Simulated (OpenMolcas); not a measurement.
# SO2 (sulfur dioxide) at TPSS/def2-TZVPP

Wanted: energy and gradient of SO2 (sulfur dioxide). 

The results are computed with OpenMolcas 26.06.

### Step 1. The molecule

The species is SO2 (3 atoms), meant as a singlet with charge 0. As SMILES, `O=S=O`. The coordinates come from a PBE0-D4/def2-TZVP relaxation.

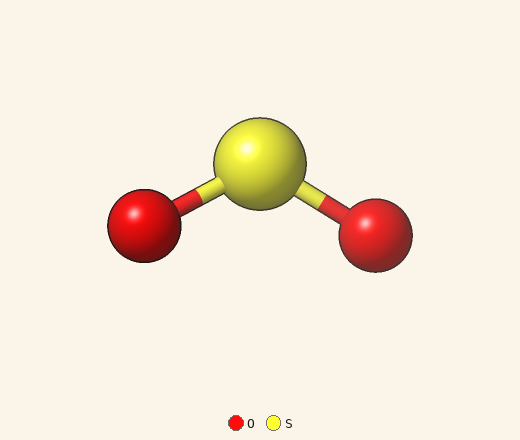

The structure, seen from a chosen angle (oxygen red, sulfur yellow).

### Step 2. Energy and forces at TPSS/def2-TZVPP

Contents of struct.xyz:

```xyz
3

O     -0.974420     0.645900    -0.459510
S      0.269520     0.357380     0.186790
O      0.704900    -1.003280     0.272720
```

Contents of run.input:

```
>>> EXPORT MOLCAS_PRINT=2
&GATEWAY
BASLIB
$CurrDir
COORD
struct.xyz
BASIS
def2-TZVPP
GROUP
NoSym
&SEWARD
GRIDINPUT
Grid=UltraFine
End of Grid
&SCF
KSDFT
2
1.0 MGGA_X_TPSS
1.0 MGGA_C_TPSS
THRESHOLDS
1e-10 1e-07 1e-07 1e-05
PRORBITALS
1 1
&ALASKA
```

The basis set def2-TZVPP is read from a file made from the Basis Set Exchange's data (not shown).

Run with:

```sh
$ export MOLCAS_MEM=1860
$ pymolcas run.input > run.log
```

**Question.** What will come out? Wanted: total energy; dipole moment; HOMO energy; LUMO energy; HOMO–LUMO gap; largest force on an atom.

**Answer.** As computed:

At TPSS/def2-TZVPP:

| quantity | value |
| --- | --- |
| total energy | -548.75190 Eh |
| dipole moment | 1.54 D |
| HOMO energy | -8.02 eV |
| LUMO energy | -4.21 eV |
| HOMO–LUMO gap | 3.80 eV |
| largest force on an atom | 1.441 eV/Å |

**Reading.** The largest force is 1.44 eV/Å: the shape isn't a stationary point for this species at this level. The measured dipole moment is 1.63 D (NIST CCCBDB); the computed value is 0.09 D (6 %) too low.

**Sources of the measured values.**

From NIST CCCBDB, for the gas: dipole moment 1.63 D.

Cost: the OpenMolcas run behind this (3 atoms in its input) took 27 s (wall time) on one thread of Arm Neoverse V2. The host was shared with other jobs.
